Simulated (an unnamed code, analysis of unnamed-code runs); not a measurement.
# V_B in BP (F-43m), charge −1

How does the lattice of BP (F-43m) respond to V_B at charge −1, and which states lie at the filling edge? The model is a cell of 54 host atoms with 1 B taken out.

Main program and level: unnamed code; plane-wave PAW DFT, PBE; relaxation and single points of a defect supercell at fixed charge in a uniform background.

## (1) The starting structure

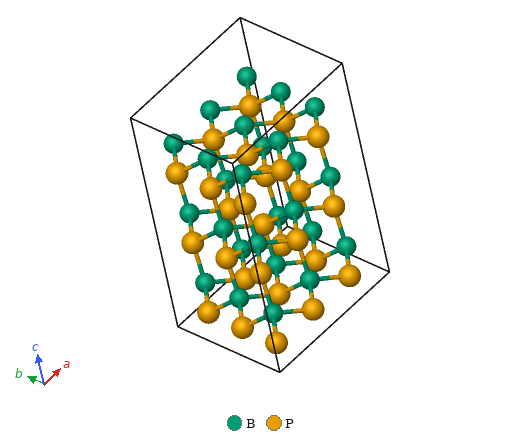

The starting structure, seen slightly off an axis (boron teal, phosphorus orange).

The cell holds 53 atoms: 26 B and 27 P. Its edges and angles: a = 9.648 Å, b = 9.648 Å, c = 9.648 Å, α = 60.0°, β = 60.0°, γ = 60.0°. It derives from BP (space group F-43m). Nearest the centre at fractional (0.667, 0.333, 0.667): P22 at 1.97 Å, P40 at 1.97 Å, P24 at 1.97 Å, P28 at 1.97 Å, B9 at 3.22 Å, B5 at 3.22 Å, B37 at 3.22 Å, B25 at 3.22 Å. The cell carries charge −1.

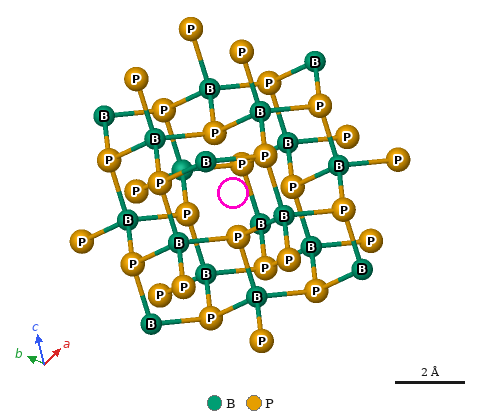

The atoms within 5 Å of the centre. A ring marks the centre wherever it is empty.

The host's dielectric constants go in as inputs: 9.31 for the electrons alone, 9.42 with the ions, computed on the host (DFPT, PBEsol, on the r2SCAN cell), and a cell off the functional's own equilibrium shifts the ionic part.

The cell's shortest repeat is 9.6 Å.

## (2) Relaxing the atoms, PBE

Random displacements of about 0.05 Å break the site symmetry at the start, so that the relaxation can reach a distorted minimum if there is one. Forces are taken at the zone centre alone. The cell holds 1 electron more than the neutral one, with a uniform background that keeps it neutral on the whole.

qm1.relax_smeared/input.yaml reads:

```yaml
crystal:
  lattice:
    - [0.0, 6.82214757, 6.82214757]
    - [6.82214757, 0.0, 6.82214757]
    - [6.82214757, 6.82214757, 0.0]
  atoms:
    - { symbol: B, position: [0.0, 0.0, 0.0] }
    - { symbol: P, position: [0.25, 0.25, 0.25] }
    - { symbol: B, position: [0.0, 0.0, 0.33333333] }
    - { symbol: P, position: [0.25, 0.25, 0.58333333] }
    - { symbol: B, position: [0.0, 0.0, 0.66666667] }
    - { symbol: P, position: [0.25, 0.25, 0.91666667] }
    - { symbol: B, position: [0.0, 0.33333333, 0.0] }
    - { symbol: P, position: [0.25, 0.58333333, 0.25] }
    - { symbol: B, position: [0.0, 0.33333333, 0.33333333] }
    - { symbol: P, position: [0.25, 0.58333333, 0.58333333] }
    - { symbol: B, position: [0.0, 0.33333333, 0.66666667] }
    - { symbol: P, position: [0.25, 0.58333333, 0.91666667] }
    - { symbol: B, position: [0.0, 0.66666667, 0.0] }
    - { symbol: P, position: [0.25, 0.91666667, 0.25] }
    - { symbol: B, position: [0.0, 0.66666667, 0.33333333] }
    - { symbol: P, position: [0.25, 0.91666667, 0.58333333] }
    - { symbol: B, position: [0.0, 0.66666667, 0.66666667] }
    - { symbol: P, position: [0.25, 0.91666667, 0.91666667] }
    - { symbol: B, position: [0.33333333, 0.0, 0.0] }
    - { symbol: P, position: [0.58333333, 0.25, 0.25] }
    - { symbol: B, position: [0.33333333, 0.0, 0.33333333] }
    - { symbol: P, position: [0.58333333, 0.25, 0.58333333] }
    - { symbol: B, position: [0.33333333, 0.0, 0.66666667] }
    - { symbol: P, position: [0.58333333, 0.25, 0.91666667] }
    - { symbol: B, position: [0.33333333, 0.33333333, 0.0] }
    - { symbol: P, position: [0.58333333, 0.58333333, 0.25] }
    - { symbol: B, position: [0.33333333, 0.33333333, 0.33333333] }
    - { symbol: P, position: [0.58333333, 0.58333333, 0.58333333] }
    - { symbol: B, position: [0.33333333, 0.33333333, 0.66666667] }
    - { symbol: P, position: [0.58333333, 0.58333333, 0.91666667] }
    - { symbol: B, position: [0.33333333, 0.66666667, 0.0] }
    - { symbol: P, position: [0.58333333, 0.91666667, 0.25] }
    - { symbol: B, position: [0.33333333, 0.66666667, 0.33333333] }
    - { symbol: P, position: [0.58333333, 0.91666667, 0.58333333] }
    - { symbol: B, position: [0.33333333, 0.66666667, 0.66666667] }
    - { symbol: P, position: [0.58333333, 0.91666667, 0.91666667] }
    - { symbol: B, position: [0.66666667, 0.0, 0.0] }
    - { symbol: P, position: [0.91666667, 0.25, 0.25] }
    - { symbol: B, position: [0.66666667, 0.0, 0.33333333] }
    - { symbol: P, position: [0.91666667, 0.25, 0.58333333] }
    - { symbol: B, position: [0.66666667, 0.0, 0.66666667] }
    - { symbol: P, position: [0.91666667, 0.25, 0.91666667] }
    - { symbol: B, position: [0.66666667, 0.33333333, 0.0] }
    - { symbol: P, position: [0.91666667, 0.58333333, 0.25] }
    - { symbol: B, position: [0.66666667, 0.33333333, 0.33333333] }
    - { symbol: P, position: [0.91666667, 0.58333333, 0.58333333] }
    - { symbol: P, position: [0.91666667, 0.58333333, 0.91666667] }
    - { symbol: B, position: [0.66666667, 0.66666667, 0.0] }
    - { symbol: P, position: [0.91666667, 0.91666667, 0.25] }
    - { symbol: B, position: [0.66666667, 0.66666667, 0.33333333] }
    - { symbol: P, position: [0.91666667, 0.91666667, 0.58333333] }
    - { symbol: B, position: [0.66666667, 0.66666667, 0.66666667] }
    - { symbol: P, position: [0.91666667, 0.91666667, 0.91666667] }
  host:
    repeats: [3, 3, 3]
    atoms:
      - { symbol: B, position: [0.0, 0.0, 0.0] }
      - { symbol: P, position: [0.75, 0.75, 0.75] }
total_charge: -1
basis:
  ecutwfc: 420
  xc_grid: 2
hamiltonian:
  xc: pbe
  pseudopotentials: { kind: paw, paw: { folder: soft_1 } }
kpoints:
  mp_grid: { grid: [1, 1, 1] }
scf:
  occupations: { method: fermi_dirac, width: 0.01 }
  max_iter: 100
output:
  forces: true
  charged_corrections:
    epsilon: 9.31
    static_epsilon: 9.42
    defect_position: [0.666667, 0.333333, 0.666667]
relax:
  f_tol: 0.01
  max_steps: 80
  random_displacement: { amplitude: 0.05, seed: 2554 }
checkpoint:
  write: "../qm1.relax_smeared.run"
  compress: false
  write_wavefunctions: true
  write_every: 100000
```

Started as:

```bash
$ dft run input.yaml --threads 4 --pin off --max-ram 7536MiB --backend cpu --events-out ev --progress --plain --runs-dir out
```

Numbers of over 12 decimals in the logs are rounded to 6 here.

Output:

```text
[... repeated set-up lines and file paths are left out, and long positions are rounded to six places ...]
Engine: dft, aarch64-unknown-linux-gnu
Pseudopotentials: kind: paw
Pseudopotential: B, paw, valence charge 3, recommended cutoff 420 eV (normal), soft_1/B.paw
Pseudopotential: P, paw, valence charge 5, recommended cutoff 420 eV (normal), soft_1/P.paw
Functional definition: PBE
  parameter kappa = 0.804
  parameter beta = 0.066725
  exchange = pbe_x(kappa = kappa, mu = beta*pi^2/3)
  correlation = pbe_c(beta = beta)
Crystal: 53 atoms, lattice volume = 635.029 Å³
Basis set: ecut = 420 eV, 12339 PW (Γ), exchange–correlation on 144×144×144 points (8 copies of the dense FFT grid, shifted against one another)
Bands: 160, of which v1, the nominal top of the filled ones, is band 107 counted from 1 (106 counted from 0)
Symmetry: 1 space group operations
k-points: 1
Non-local potential: B, projectors of the file, l = 0: 2, l = 1: 2, l = 2: 1
Non-local potential: P, projectors of the file, l = 0: 2, l = 1: 2, l = 2: 1
PAW form: soft (Blöchl's): semilocal exchange-correlation on the pseudo side does not see the compensation charge
PAW one-centre angular grid: B, 110 points (default); XC on 64 Gauss nodes
PAW one-centre angular grid: P, 110 points (default); XC on 64 Gauss nodes
Initial density: superposition of atomic densities (chi_scale 0.1, normalization cell, long waves kept (reshape's long-wave potential 0.02 eV rms))
Initial wavefunctions: pseudopotential atomic-orbital guess
Functional: x = pbe(κ = 0.804, μ = 0.219515), c = pbe(β = 0.066725)
SCF iter   1: F=—  HF=-24470.085047 eV  |F-HF|=—  |Δ(HF+E_count)|=         —  Δρ=9.45e-2  dr2=6.57e1  ethr=3.10e-3  ⟨swp⟩=8.0  Hψ=808  notcnv=0  defer=4
preconditioner: auto → Resta (q_TF=auto, 2.276 Å⁻¹)  ε∞=5.4  [insulator: Δε(μ)=0.025 eV  Ē_g=10.225 eV  σ=0.010 eV  W_gap=0.55  n_scr=136 (ndim 8)  ℏωp=21.6 eV  f_vac=0.000  D(μ)=69.30/eV (n_scr^D=940)  ε∞_Penn≈5.4]
SCF iter   2: F=—  HF=-24454.237855 eV  |F-HF|=—  |Δ(HF+E_count)|=    1.58e1  Δρ=4.81e-2  dr2=1.68e1  ethr=3.10e-3  ⟨swp⟩=3.0  Hψ=300  notcnv=0  defer=46
SCF iter   3: F=—  HF=-24449.737350 eV  |F-HF|=—  |Δ(HF+E_count)|=    4.50e0  Δρ=1.62e-2  dr2=2.58e0  ethr=3.10e-3  ⟨swp⟩=2.0  Hψ=228  notcnv=0  defer=46
SCF iter   4: F=—  HF=-24449.417854 eV  |F-HF|=—  |Δ(HF+E_count)|=   3.19e-1  Δρ=6.97e-3  dr2=5.28e-1  ethr=1.21e-3  ⟨swp⟩=2.0  Hψ=186  notcnv=0  defer=46
SCF iter   5: F=—  HF=-24449.479584 eV  |F-HF|=—  |Δ(HF+E_count)|=   6.17e-2  Δρ=8.80e-3  dr2=1.15e0  ethr=2.47e-4  ⟨swp⟩=2.0  Hψ=152  notcnv=0  defer=46
SCF iter   6: F=—  HF=-24449.466537 eV  |F-HF|=—  |Δ(HF+E_count)|=   1.30e-2  Δρ=6.85e-3  dr2=7.02e-1  ethr=2.47e-4  ⟨swp⟩=1.0  Hψ=114  notcnv=0  defer=46
SCF iter   7: F=—  HF=-24449.444818 eV  |F-HF|=—  |Δ(HF+E_count)|=   2.17e-2  Δρ=4.74e-3  dr2=3.47e-1  ethr=2.47e-4  ⟨swp⟩=1.0  Hψ=114  notcnv=0  defer=46
SCF iter   8: F=—  HF=-24449.453145 eV  |F-HF|=—  |Δ(HF+E_count)|=   8.33e-3  Δρ=5.83e-3  dr2=5.39e-1  ethr=1.62e-4  ⟨swp⟩=1.0  Hψ=114  notcnv=0  defer=46
SCF iter   9: F=—  HF=-24449.444207 eV  |F-HF|=—  |Δ(HF+E_count)|=   8.94e-3  Δρ=3.67e-3  dr2=2.15e-1  ethr=1.62e-4  ⟨swp⟩=1.0  Hψ=114  notcnv=0  defer=46
SCF iter  10: F=—  HF=-24449.439006 eV  |F-HF|=—  |Δ(HF+E_count)|=   5.20e-3  Δρ=5.54e-4  dr2=4.81e-3  ethr=1.01e-4  ⟨swp⟩=1.0  Hψ=114  notcnv=0  defer=46
SCF iter  11: F=—  HF=-24449.438964 eV  |F-HF|=—  |Δ(HF+E_count)|=   4.19e-5  Δρ=3.19e-4  dr2=1.62e-3  ethr=2.25e-6  ⟨swp⟩=2.0  Hψ=115  notcnv=0  defer=46
SCF iter  12: F=—  HF=-24449.439303 eV  |F-HF|=—  |Δ(HF+E_count)|=   3.39e-4  Δρ=1.02e-4  dr2=1.64e-4  ethr=7.55e-7  ⟨swp⟩=2.0  Hψ=161  notcnv=0  defer=46
SCF iter  13: F=—  HF=-24449.439298 eV  |F-HF|=—  |Δ(HF+E_count)|=   4.52e-6  Δρ=4.38e-5  dr2=3.11e-5  ethr=7.66e-8  ⟨swp⟩=2.0  Hψ=115  notcnv=0  defer=46
SCF iter  14: F=—  HF=-24449.439297 eV  |F-HF|=—  |Δ(HF+E_count)|=   8.30e-7  Δρ=1.40e-5  dr2=3.56e-6  ethr=1.45e-8  ⟨swp⟩=1.0  Hψ=114  notcnv=0  defer=46
SCF iter  15: F=-24449.439297 eV  HF=-24449.439297 eV  |F-HF|=6.49e-7  |Δ(HF+E_count)|=   9.80e-8  Δρ=6.40e-6  dr2=7.52e-7  ethr=1.17e-9  ⟨swp⟩=4.0  Hψ=359  notcnv=0
SCF 1 converged in 15 iterations: F = -24449.439297 eV  dr2 = 7.52e-7
  greatest PAW one-centre occupation: 0.773 electrons in one spin orbital (limit 2), on the P atom at site 27 (counted from 0), in its partial waves of l = 0
relax step   1: F+E_penalty+E_count = -24449.43929674 eV  Δ(F+E_penalty+E_count) = +0.000e0 eV  max|allowed force component| = 1.819e0 eV/Å  Δτ_max = 0.0000 Å  (15 SCF iters, dr2 threshold 2.50e-6 eV, accepted)
[... the SCF cycles and remarks between the steps are left out from here to the last step ...]
relax step   2: F+E_penalty+E_count = -24450.70870948 eV  Δ(F+E_penalty+E_count) = -1.269e0 eV  max|allowed force component| = 1.084e0 eV/Å  Δτ_max = 0.1147 Å  (9 SCF iters, dr2 threshold 1.00e-4 eV, accepted)
relax step   3: F+E_penalty+E_count = -24451.07045661 eV  Δ(F+E_penalty+E_count) = -3.617e-1 eV  max|allowed force component| = 7.763e-2 eV/Å  Δτ_max = 0.1088 Å  (8 SCF iters, dr2 threshold 7.34e-5 eV, accepted)
relax step   4: F+E_penalty+E_count = -24451.07173463 eV  Δ(F+E_penalty+E_count) = -1.278e-3 eV  max|allowed force component| = 7.381e-2 eV/Å  Δτ_max = 0.0399 Å  (11 SCF iters, dr2 threshold 3.77e-7 eV, accepted)
relax step   5: F+E_penalty+E_count = -24451.07396664 eV  Δ(F+E_penalty+E_count) = -2.232e-3 eV  max|allowed force component| = 1.050e-1 eV/Å  Δτ_max = 0.0138 Å  (10 SCF iters, dr2 threshold 3.40e-7 eV, accepted)
relax step   6: F+E_penalty+E_count = -24451.07509057 eV  Δ(F+E_penalty+E_count) = -1.124e-3 eV  max|allowed force component| = 2.209e-2 eV/Å  Δτ_max = 0.0092 Å  (9 SCF iters, dr2 threshold 9.97e-6 eV, accepted)
relax step   7: F+E_penalty+E_count = -24451.07521689 eV  Δ(F+E_penalty+E_count) = -1.263e-4 eV  max|allowed force component| = 4.630e-3 eV/Å  Δτ_max = 0.0020 Å  (9 SCF iters, accepted)
relax step   8: F+E_penalty+E_count = -24451.07523421 eV  Δ(F+E_penalty+E_count) = -1.733e-5 eV  max|allowed force component| = 8.768e-3 eV/Å  Δτ_max = 0.0007 Å  (8 SCF iters, accepted)
relax step   9: F+E_penalty+E_count = -24451.07525085 eV  Δ(F+E_penalty+E_count) = -1.663e-5 eV  max|allowed force component| = 9.078e-3 eV/Å  Δτ_max = 0.0007 Å  (9 SCF iters, accepted)
relax step  10: F+E_penalty+E_count = -24451.07527776 eV  Δ(F+E_penalty+E_count) = -2.691e-5 eV  max|allowed force component| = 6.470e-3 eV/Å  Δτ_max = 0.0018 Å  (10 SCF iters, accepted)
relax step  11: F+E_penalty+E_count = -24451.07529100 eV  Δ(F+E_penalty+E_count) = -1.324e-5 eV  max|allowed force component| = 3.861e-3 eV/Å  Δτ_max = 0.0004 Å  (7 SCF iters, accepted)
SCF iter   1: F=—  HF=-24451.074988 eV  |F-HF|=—  |Δ(HF+E_count)|=         —  Δρ=3.10e-4  dr2=1.48e-3  ethr=3.53e-6  ⟨swp⟩=4.0  Hψ=266  notcnv=0  defer=46
SCF iter   2: F=—  HF=-24451.074939 eV  |F-HF|=—  |Δ(HF+E_count)|=   4.92e-5  Δρ=1.75e-4  dr2=3.41e-4  ethr=6.90e-7  ⟨swp⟩=1.0  Hψ=184  notcnv=0  defer=46
SCF iter   3: F=—  HF=-24451.074919 eV  |F-HF|=—  |Δ(HF+E_count)|=   1.98e-5  Δρ=4.98e-5  dr2=4.62e-5  ethr=1.59e-7  ⟨swp⟩=1.0  Hψ=114  notcnv=0  defer=46
SCF iter   4: F=—  HF=-24451.075299 eV  |F-HF|=—  |Δ(HF+E_count)|=   3.80e-4  Δρ=2.53e-5  dr2=1.69e-5  ethr=2.16e-8  ⟨swp⟩=2.0  Hψ=117  notcnv=0  defer=46
SCF iter   5: F=—  HF=-24451.075299 eV  |F-HF|=—  |Δ(HF+E_count)|=   7.31e-7  Δρ=1.60e-5  dr2=7.74e-6  ethr=7.90e-9  ⟨swp⟩=1.0  Hψ=114  notcnv=0  defer=46
SCF iter   6: F=—  HF=-24451.075298 eV  |F-HF|=—  |Δ(HF+E_count)|=   4.75e-7  Δρ=7.70e-6  dr2=1.91e-6  ethr=3.62e-9  ⟨swp⟩=1.0  Hψ=114  notcnv=0  defer=46
SCF iter   7: F=—  HF=-24451.075298 eV  |F-HF|=—  |Δ(HF+E_count)|=   1.20e-7  Δρ=3.60e-6  dr2=2.69e-7  ethr=8.90e-10  ⟨swp⟩=2.0  Hψ=115  notcnv=0  defer=46
SCF iter   8: F=-24451.075298 eV  HF=-24451.075298 eV  |F-HF|=6.34e-8  |Δ(HF+E_count)|=   2.83e-9  Δρ=2.09e-6  dr2=7.63e-8  ethr=4.67e-11  ⟨swp⟩=4.0  Hψ=429  notcnv=0
SCF 12 converged in 8 iterations: F = -24451.075298 eV  dr2 = 7.63e-8
relax step  12: F+E_penalty+E_count = -24451.07529799 eV  Δ(F+E_penalty+E_count) = -6.992e-6 eV  max|allowed force component| = 2.967e-3 eV/Å  Δτ_max = 0.0009 Å  (8 SCF iters, accepted)
NSCF: frozen V_eff on 1 k-points
the band table was solved once a step of the walk had ended and its energy, with any forces and stress, was formed, with the checks that follow a solve (912 applications of the Hamiltonian). They found nothing against the state; [...]
SCF converged after 8 iterations
Free energy (F): -24451.075298 eV
Harris-Foulkes:  -24451.075298 eV  (|F-HF|=6.34e-8)
Internal energy: -24451.042719 eV  (E = F + TS)
E sigma→0 (E₀):  -24451.059009 eV
Entropy (-TS):   -0.032579 eV (-0.615 meV/atom)
Fermi energy:    9.927326 eV
--- Per-component energies (eV) ---
  E_band       = 574.801558
  E_kinetic    = 3269.147726
  E_local      = -1864.693298  (includes V_loc(G=0)·N_el)
  E_nonlocal   = 1060.873509
  E_hartree    = 544.530554
  E_xc         = -2862.889409
  E_vxc        = -2705.139127  (∫ρ·V_xc dr)
  E_paw        = -17103.195878  (= ΣΔE_a)
  E_vpaw       = -274.448574  (= ΣTr[D̂ρ^β])
  E_aug_tail   = 0.000160  (compensation charges beyond the density's cutoff)
  E_ewald      = -7494.816082
  E_smearing   = -0.032579  (= −TS)
  E_closure    = 0.000000  (closes the sum)
  E_deformation_potential = -15.907223  (in the stress; not in F)
  Σ components = -24451.075298   (vs F -24451.075298, Δ=0.00e0)
--- Forces (eV/Å), atoms counted from 1 ---
  atom   1  B     -0.00059992     0.00010567     0.00050078
  atom   2  P      0.00031053    -0.00100111     0.00100224
  [... 2 atoms left out ...]
  atom   5  B     -0.00019773     0.00135767    -0.00091927
  [... 5 atoms left out ...]
  atom  11  B     -0.00048606    -0.00072461     0.00098279
  [... 10 atoms left out ...]
  atom  22  P     -0.00124424    -0.00093823     0.00096736
  [... 1 atom left out ...]
  atom  24  P     -0.00016971     0.00115578     0.00166945
  atom  25  B      0.00190226    -0.00158017    -0.00083588
  [... 2 atoms left out ...]
  atom  28  P     -0.00084726     0.00053052     0.00092486
  [... 8 atoms left out ...]
  atom  37  B     -0.00054840     0.00055711     0.00045186
  [... 2 atoms left out ...]
  atom  40  P      0.00110507    -0.00003079     0.00130322
  [... 2 atoms left out ...]
  atom  43  B      0.00210046     0.00085931    -0.00014521
  [... 8 atoms left out ...]
  atom  52  B      0.00045872     0.00046176     0.00087585
  [... 1 atom left out ...]
  max |Σ_I F_I| component: 5.53e-5 eV/Å
--- Charged-cell corrections in eV (Makov–Payne, q = -1.000 e, ε = 9.420) ---
  F (periodic)     = -24451.075298  (uncorrected; the corrections below are reported, never added to it)
  E_corr1          = +0.256830  (monopole, q²α_M/2εL)
  F Makov-Payne    = -24450.818468  (F + E_corr1; no measured alignment; for a localised charge, not one spread in a band: unchecked)
  no potential alignment in this run, which stands beside a crystal: run the host's input off dft write-host-input, and read the two finished runs by dft place-levels (neither reads a slab, a wire or a sheet, whose cell leaves a vacuum)
--- Band table (eV) ---
  k-point 0: bands = ["-6.3810", "-4.5714", "-4.5594", "-4.5594", [... 152 left out ...] "14.8036", "14.8038", "14.8093", "16.8538"]
--- Relaxed structure (12 steps of the walk, 12 accepted, 0 SCFs on fresh bases) ---
  F+E_penalty+E_count = -24451.07529799 eV   max|allowed force component| = 2.967e-3 eV/Å
  atoms:
    - { symbol: B, position: [0.000443, 0.000325, -0.001009] }
    - { symbol: P, position: [0.250104, 0.250647, 0.248663] }
    [... 2 atoms left out ...]
    - { symbol: B, position: [0.002758, -0.001715, 0.665684] }
    [... 5 atoms left out ...]
    - { symbol: B, position: [0.001049, 0.333849, 0.666573] }
    [... 10 atoms left out ...]
    - { symbol: P, position: [0.575570, 0.241775, 0.574680] }
    [... 1 atom left out ...]
    - { symbol: P, position: [0.575547, 0.241748, 0.940467] }
    - { symbol: B, position: [0.332451, 0.334220, -0.000428] }
    [... 2 atoms left out ...]
    - { symbol: P, position: [0.576101, 0.608187, 0.574061] }
    [... 8 atoms left out ...]
    - { symbol: B, position: [0.668021, -0.001358, -0.000430] }
    [... 2 atoms left out ...]
    - { symbol: P, position: [0.941981, 0.242307, 0.574062] }
    [... 2 atoms left out ...]
    - { symbol: B, position: [0.667153, 0.333351, 0.001303] }
    [... 8 atoms left out ...]
    - { symbol: B, position: [0.667642, 0.667258, 0.666564] }
    [... 1 atom left out ...]
```

It took 54 s on 4 threads of Arm Neoverse N1, shared host; peak memory 0.72 GiB; 3.3 min of CPU time.

The steps of the relaxation:

| step | energy less that of the first step (eV) | largest force component (eV/Å) |
| --- | --- | --- |
| 1 | 0.0000 | 1.8191 |
| 2 | -1.2694 | 1.0836 |
| 3 | -1.6312 | 0.0776 |
| 4 | -1.6324 | 0.0738 |
| 5 | -1.6347 | 0.1050 |
| 6 | -1.6358 | 0.0221 |
| 7 | -1.6359 | 0.0046 |
| 8 | -1.6359 | 0.0088 |
| 9 | -1.6360 | 0.0091 |
| 10 | -1.6360 | 0.0065 |
| 11 | -1.6360 | 0.0039 |
| 12 | -1.6360 | 0.0030 |

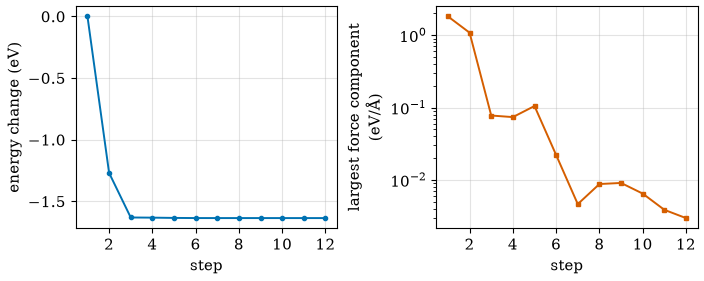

Energy and largest force along the relaxation.

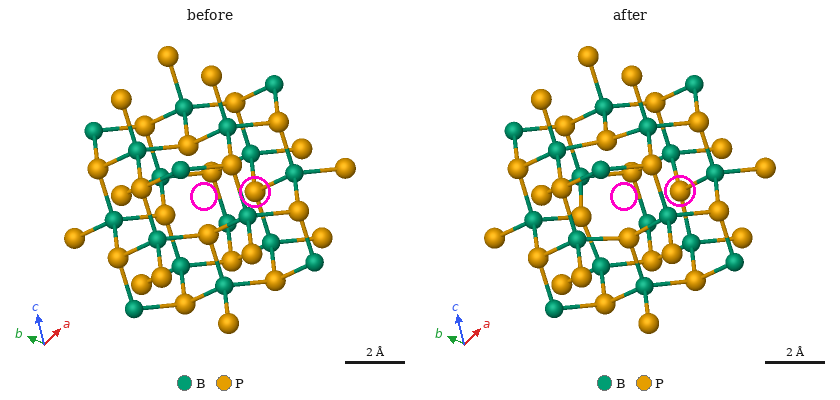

Before and after: the atoms that start within 5 Å of the centre. P40, which moves most, is ringed if it is among them. A ring with no atom in it marks the empty centre.

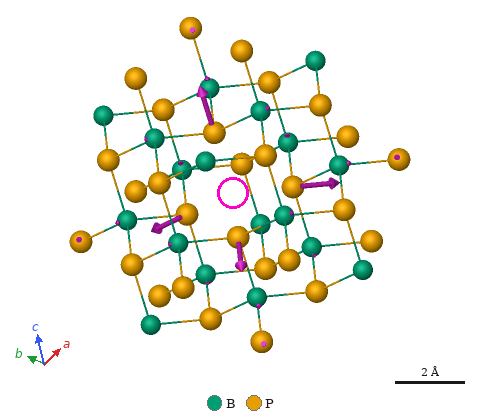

Displacements in the relaxation from the typed sites near the centre, exaggerated, the mean shift taken out; the longest in the cell stands for 0.19 Å. A ring marks the centre wherever it is empty.

The atoms that moved most (Å, from the sites as typed, ahead of the random displacement, the mean shift of all atoms taken out):

| atom | dx | dy | dz | length |
| --- | --- | --- | --- | --- |
| P40 | -0.111 | 0.111 | 0.115 | 0.195 |
| P28 | 0.111 | -0.111 | 0.115 | 0.195 |
| P24 | 0.111 | 0.111 | -0.115 | 0.194 |
| P22 | -0.110 | -0.110 | -0.114 | 0.194 |
| B43 | 0.014 | 0.014 | -0.002 | 0.019 |
| B35 | 0.014 | -0.014 | 0.002 | 0.019 |
| B5 | -0.014 | 0.014 | 0.002 | 0.019 |
| B45 | -0.014 | -0.014 | -0.002 | 0.019 |

The largest force component ends at 0.0030 eV/Å, within the tolerance of 0.01 eV/Å. The energy fell by 1.64 eV, counted from the randomly displaced start.

Neighbours of the ideal centre at the end:

| atom | distance (Å) |
| --- | --- |
| P24 | 2.157 |
| P22 | 2.164 |
| P28 | 2.165 |
| P40 | 2.169 |
| B25 | 3.218 |
| B37 | 3.220 |
| B29 | 3.222 |
| B41 | 3.225 |
| B52 | 3.226 |
| B11 | 3.228 |
| B50 | 3.230 |
| B43 | 3.231 |
| B9 | 3.233 |
| B35 | 3.233 |
| B5 | 3.238 |
| B45 | 3.240 |

(Part 1 of 2 ends here.)

[Logs are printed without paths, hosts, clocks, repeated set-up lines and the standing remarks that a program may print on its own settings, such as how far it seeks lower states.]

[Hosts, paths, dates, database ids (printed as entryN), source tags and the programs' standing remarks are cut or masked in the printed files.]

[A defect's name tells the site on which it was built; relaxed atoms can leave that site.]

[For some hosts the program warned that the k-mesh of the response run may be too coarse for force constants and the static dielectric constant; such warnings are not shown here.]
